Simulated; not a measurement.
Nudged elastic band of CH₆Ge

System: CH₆Ge.
Method: RKS PBE0-D4/def2-SVP.

Figures and captions count atoms from 1; the log counts them from 0 in places.

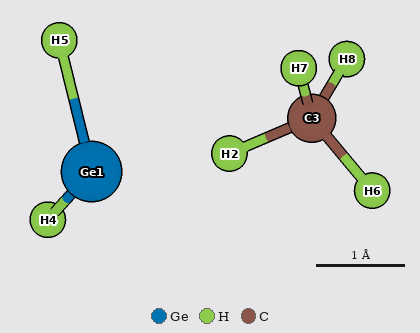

Fig. 1: The starting structure (ball-and-stick view, seen at a tilt; atoms are numbered from 1 in the order of the input). Sticks mark near contacts. Bond lengths as drawn: C–H 1.09 to 1.10 Å and Ge–H 1.59 to 1.60 Å.

Input
```yaml
crystal:
  periodic: [false, false, false]
  atoms:
    - {symbol: Ge, position_ang: [-1.666205, 0.729822, 0.270133]}
    - {symbol: H, position_ang: [0.224153, -0.541667, 0.407441]}
    - {symbol: C, position_ang: [1.074836, 0.000852, -0.037137]}
    - {symbol: H, position_ang: [-1.887843, -0.646470, 1.049124]}
    - {symbol: H, position_ang: [-1.836313, -0.010639, -1.130750]}
    - {symbol: H, position_ang: [1.650549, 0.469788, 0.757618]}
    - {symbol: H, position_ang: [0.772381, 0.754079, -0.765659]}
    - {symbol: H, position_ang: [1.668442, -0.755766, -0.550771]}
basis:
  gaussian: {orbitals: def2-SVP}
hamiltonian: {xc: pbe0, dispersion: d4}
neb:
  images: 5
  climbing: true
  max_iterations: 40
  initial_path: idpp
  final_atoms:
    - {symbol: Ge, position_ang: [-0.996918, 0.759392, 0.107333]}
    - {symbol: H, position_ang: [-1.133352, -1.276399, 0.690501]}
    - {symbol: C, position_ang: [0.950913, 0.394878, -0.191244]}
    - {symbol: H, position_ang: [-1.289815, -0.859376, 1.326186]}
    - {symbol: H, position_ang: [-1.511979, -0.137076, -1.107975]}
    - {symbol: H, position_ang: [1.540741, 0.640012, 0.693129]}
    - {symbol: H, position_ang: [1.247877, 1.089861, -0.986116]}
    - {symbol: H, position_ang: [1.192533, -0.611291, -0.531813]}
```

Launch command:
```bash
dft run in.yaml --threads 2 --pin off --events-out ev --progress --plain --max-ram 4352MiB
```

Output
```
Functional definition: PBE0
  name "PBE0"
  cite "Adamo & Barone, J. Chem. Phys. 110, 6158 (1999) doi:10.1063/1.478522"
  cite "Perdew, Burke & Ernzerhof, Phys. Rev. Lett. 77, 3865 (1996) doi:10.1103/PhysRevLett.77.3865"
  parent pbe
  parameter a = 0.25
  parameter kappa = 0.804
  parameter beta = 0.06672455060314922
  exchange = (1 - a)*pbe_x(kappa = kappa, mu = beta*pi^2/3) + a*exact_x
  correlation = pbe_c(beta = beta)
834 factors; integrals over basis functions are off by at most 2.8e-4 eV
mean field evaluation 1: about -57631.6768 eV, gradient 3.7e1 eV
mean field evaluation 2: about -57631.0864 eV, gradient 3.9e1 eV
mean field evaluation 4: about -57634.9793 eV, gradient 6.6e-1 eV
mean field evaluation 8: about -57634.9858 eV, gradient 1.3e-2 eV
mean field -57634.98575389 eV, -2118.0466600589 hartree, gradient 1.7e-5 eV, S^2 0.000000; 0 other end points of the search recorded, 0 dependent functions left out
the calculation of the forces begins
reference -57634.98577976 eV, -2118.0466610096 hartree; 22, 22 occupied and 54, 54 virtual orbitals, 834 factors
836 factors; integrals over basis functions are off by at most 3.1e-4 eV
mean field evaluation 16: about -57629.9898 eV, gradient 4.3e1 eV
mean field -57634.58929548 eV, -2118.0320904811 hartree, gradient 1.7e-5 eV, S^2 0.000000; 0 other end points of the search recorded, 0 dependent functions left out
[... from here on the field's lines of each further geometry are left out, up to the last ...]
WARN: NEB end point (image 0): max|allowed force component| = 2.227e-1 eV/Å (the criterion of neb.relax_end_points is 1.000e-2). That is over neb.f_tol: it is no minimum, so the barrier can be far off. Relax it first
WARN: NEB end point (image 6): max|allowed force component| = 3.238e-1 eV/Å (the criterion of neb.relax_end_points is 1.000e-2). That is over neb.f_tol: it is no minimum, so the barrier can be far off. Relax it first
NEB iter   1: max|band force component| = 2.496e0 eV/Å  barrier→ = 2.5105 eV  barrier← = 2.1217 eV  Δτ_max = 0.2000 Å  (167 SCF iters)
NEB iter   2: max|band force component| = 1.740e0 eV/Å  barrier→ = 1.5879 eV  barrier← = 1.1991 eV  Δτ_max = 0.2000 Å  (139 SCF iters)
NEB iter   3: max|band force component| = 3.307e0 eV/Å  barrier→ = 1.3434 eV  barrier← = 0.9545 eV  Δτ_max = 0.0937 Å  (133 SCF iters)
NEB iter   4: max|band force component| = 3.075e0 eV/Å  barrier→ = 1.1094 eV  barrier← = 0.7205 eV  Δτ_max = 0.2000 Å  (120 SCF iters)
NEB iter   5: max|band force component| = 6.270e-1 eV/Å  barrier→ = 1.1431 eV  barrier← = 0.7542 eV  Δτ_max = 0.1115 Å  (125 SCF iters)
NEB iter   6: max|band force component| = 2.544e-1 eV/Å  barrier→ = 1.0876 eV  barrier← = 0.6987 eV  CI = image 3  Δτ_max = 0.0434 Å  (117 SCF iters)
NEB iter   7: max|band force component| = 7.441e-2 eV/Å  barrier→ = 1.0769 eV  barrier← = 0.6880 eV  CI = image 3  Δτ_max = 0.0192 Å  (116 SCF iters)
the calculation of the forces begins
reference -57633.94741409 eV, -2118.0085017753 hartree; 22, 22 occupied and 54, 54 virtual orbitals, 836 factors
these checks for a lower state are left out or cut short: stability, starts, cluster_reference, orbital_swaps, neighbouring_geometries, increment
836 factors; integrals over basis functions are off by at most 4.8e-4 eV
mean field -57634.18399368 eV, -2118.0171959147 hartree, gradient 2.6e-6 eV, S^2 0.000000; 0 other end points of the search recorded, 0 dependent functions left out
the calculation of the forces begins
reference -57634.18401691 eV, -2118.0171967685 hartree; 22, 22 occupied and 54, 54 virtual orbitals, 836 factors
NEB iter   8: max|band force component| = 3.403e-2 eV/Å  barrier→ = 1.0759 eV  barrier← = 0.6870 eV  CI = image 3  Δτ_max = 0.0000 Å  (860 SCF iters)
```

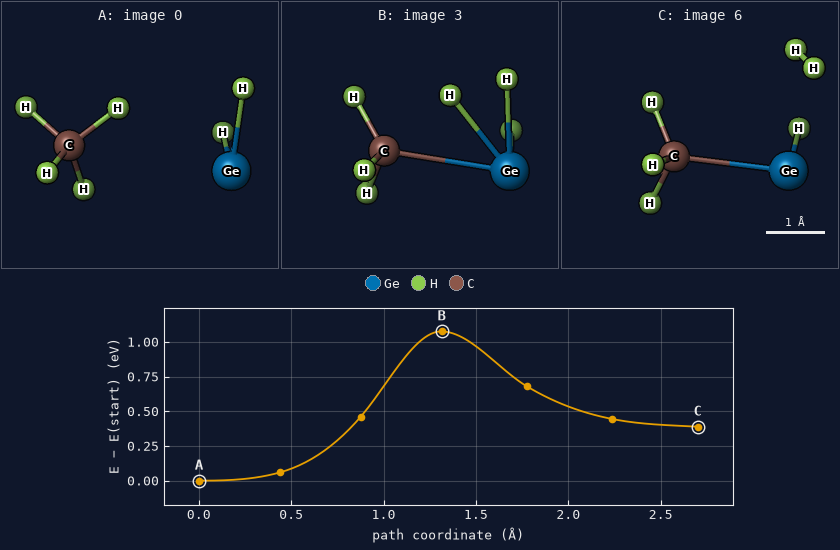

Fig. 2: Images of the last band (counted from 0; ball-and-stick, seen at a tilt) above the energy along the path; the line is a cubic interpolation that uses the forces. The highest image is number 3, 1.076 eV above the start and 0.687 eV above the end (the climbing image); the end lies 0.389 eV above the start. The path is 2.70 Å long. The band converged in 8 iterations. The end points carry forces over 0.1 eV/Å, so they aren't fully relaxed minima and the barriers are approximate.

```
Total energy: -57634.00042739 eV, -2118.0104499781 hartree
Atom 0 at    -1.386174     0.498867     0.263624 Å, force    -0.004160    -0.006213     0.004355 eV/Å
Atom 1 at    -0.181070    -0.714750     0.476544 Å, force    -0.007812    -0.018273     0.003282 eV/Å
Atom 2 at     0.794966     0.324905    -0.063548 Å, force    -0.006018     0.011326    -0.002364 eV/Å
Atom 3 at    -1.061234    -1.063664     0.922947 Å, force    -0.000400    -0.002730     0.014078 eV/Å
Atom 4 at    -1.660502    -0.246886    -1.118062 Å, force     0.014233     0.013454    -0.005897 eV/Å
Atom 5 at     1.314282     0.719816     0.819783 Å, force    -0.001430     0.004922    -0.001445 eV/Å
Atom 6 at     0.857974     1.057606    -0.880138 Å, force     0.007323    -0.003267    -0.008242 eV/Å
Atom 7 at     1.321759    -0.575895    -0.421152 Å, force    -0.001735     0.000781    -0.003766 eV/Å
Dipole moment:     0.261954    -0.044940    -0.030051 e Å
```

The last band as extended XYZ (Å, eV, eV/Å)
```
8
Properties=species:S:1:pos:R:3:forces:R:3 image=0 energy=-57635.07625
Ge   -1.6662    0.7298    0.2701    0.0020   0.0379   0.0114
H     0.2242   -0.5417    0.4074   -0.1854  -0.1083   0.0954
C     1.0748    0.0009   -0.0371   -0.0599  -0.0106   0.0107
H    -1.8878   -0.6465    1.0491   -0.0041  -0.0282   0.0202
H    -1.8363   -0.0106   -1.1307   -0.0112  -0.0126  -0.0348
H     1.6505    0.4698    0.7576    0.1700   0.1296   0.2227
H     0.7724    0.7541   -0.7657   -0.0760   0.1960  -0.1877
H     1.6684   -0.7558   -0.5508    0.1646  -0.2037  -0.1381
8
Properties=species:S:1:pos:R:3:forces:R:3 image=1 energy=-57635.01705
Ge   -1.5812    0.6642    0.3203   -0.1437  -0.0061   0.0151
H     0.0809   -0.4686    0.3230    0.1228   0.0253  -0.0274
C     0.9894    0.0631   -0.0542    0.1048  -0.0495  -0.0031
H    -1.6047   -0.7671    1.0408   -0.2299   0.0366   0.0463
H    -1.7742   -0.0345   -1.1017   -0.0546   0.0094   0.0013
H     1.5176    0.5104    0.7940    0.0715  -0.0051  -0.0089
H     0.8187    0.8083   -0.8412   -0.0528  -0.0290   0.0300
H     1.5535   -0.7758   -0.4810    0.1820   0.0184  -0.0533
8
Properties=species:S:1:pos:R:3:forces:R:3 image=2 energy=-57634.61620
Ge   -1.4691    0.5725    0.3132   -0.5037  -0.1751   0.1708
H    -0.0183   -0.5075    0.3610    0.8327   0.7061  -0.5096
C     0.8679    0.1702   -0.0502    0.1846  -0.3564   0.1259
H    -1.2974   -0.9074    0.9860   -0.6496   0.1680   0.1326
H    -1.7020   -0.1305   -1.0992   -0.0473   0.0286  -0.0083
H     1.3995    0.6022    0.8040    0.0912  -0.0922   0.0294
H     0.8290    0.9078   -0.8686   -0.3911  -0.2191   0.1615
H     1.3903   -0.7073   -0.4463    0.4830  -0.0599  -0.1023
8
Properties=species:S:1:pos:R:3:forces:R:3 image=3 energy=-57634.00040
Ge   -1.3862    0.4989    0.2636   -0.0042  -0.0062   0.0044
H    -0.1811   -0.7147    0.4765   -0.0078  -0.0183   0.0033
C     0.7950    0.3249   -0.0635   -0.0060   0.0113  -0.0024
H    -1.0612   -1.0637    0.9229   -0.0004  -0.0027   0.0141
H    -1.6605   -0.2469   -1.1181    0.0142   0.0135  -0.0059
H     1.3143    0.7198    0.8198   -0.0014   0.0049  -0.0014
H     0.8580    1.0576   -0.8801    0.0073  -0.0033  -0.0082
H     1.3218   -0.5759   -0.4212   -0.0017   0.0008  -0.0038
8
Properties=species:S:1:pos:R:3:forces:R:3 image=4 energy=-57634.39660
Ge   -1.2965    0.4633    0.1839    0.2233   0.1280  -0.1211
H    -0.2938   -1.0311    0.5770   -0.2746  -0.5384   0.2244
C     0.7542    0.4911   -0.0891   -0.0023   0.1828  -0.0529
H    -0.9897   -1.2402    0.9546   -0.0100  -0.1682   0.1334
H    -1.5886   -0.3464   -1.1602    0.0538   0.0133  -0.0014
H     1.2397    0.8472    0.8325    0.0009   0.0927  -0.0600
H     0.8940    1.2378   -0.8787    0.1851   0.2011  -0.0835
H     1.2807   -0.4218   -0.4200   -0.1763   0.0887  -0.0387
8
Properties=species:S:1:pos:R:3:forces:R:3 image=5 energy=-57634.63181
Ge   -1.2496    0.4052    0.1164    0.0444   0.0135  -0.0217
H    -0.3994   -1.3790    0.5732   -0.0886  -0.2004   0.0041
C     0.7445    0.6252   -0.0959    0.0274   0.0492  -0.0012
H    -1.0051   -1.3375    1.0768   -0.0583  -0.0152   0.1037
H    -1.4624   -0.4438   -1.2184    0.0462   0.0037  -0.0060
H     1.1901    0.9799    0.8453    0.0203   0.0354  -0.0221
H     0.8859    1.4109   -0.8548    0.0231   0.0694  -0.0180
H     1.2960   -0.2609   -0.4426   -0.0146   0.0445  -0.0389
8
Properties=species:S:1:pos:R:3:forces:R:3 image=6 energy=-57634.68742
Ge   -1.2057    0.3398    0.1130   -0.0120  -0.0160   0.0221
H    -0.6176   -1.6640    0.4899    0.1499  -0.1234  -0.3238
C     0.7504    0.7249   -0.0898   -0.3061  -0.0750   0.0404
H    -0.9309   -1.4037    1.1506   -0.1570   0.1368   0.3220
H    -1.3306   -0.5385   -1.2133   -0.0085  -0.0073  -0.0207
H     1.1882    1.0622    0.8509    0.1311   0.1034   0.2618
H     0.7996    1.5646   -0.7937    0.0184   0.2151  -0.1769
H     1.3467   -0.0853   -0.5077    0.1842  -0.2336  -0.1249
```

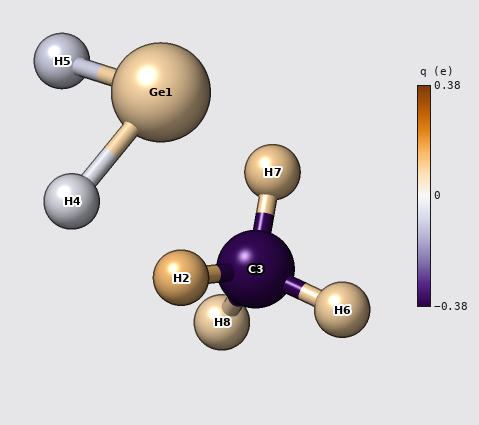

Fig. 3: Mulliken charges, as the colour of each atom (ball-and-stick view, seen at a tilt; atoms are numbered from 1 in the order of the input). By element: Ge +0.09, H −0.08 to +0.13 and C −0.36 e.

Key numbers

```tsv
quantity	value
outcome	converged
highest image above the start	1.076 eV
highest image above the end	0.687 eV
dipole moment (one image of the band)	1.28 D
hardware	2 threads of Arm Neoverse V1, 23 GiB of memory available, shared host
wall time	93 s (CPU time 2.9 min)
peak memory	0.37 GiB
```
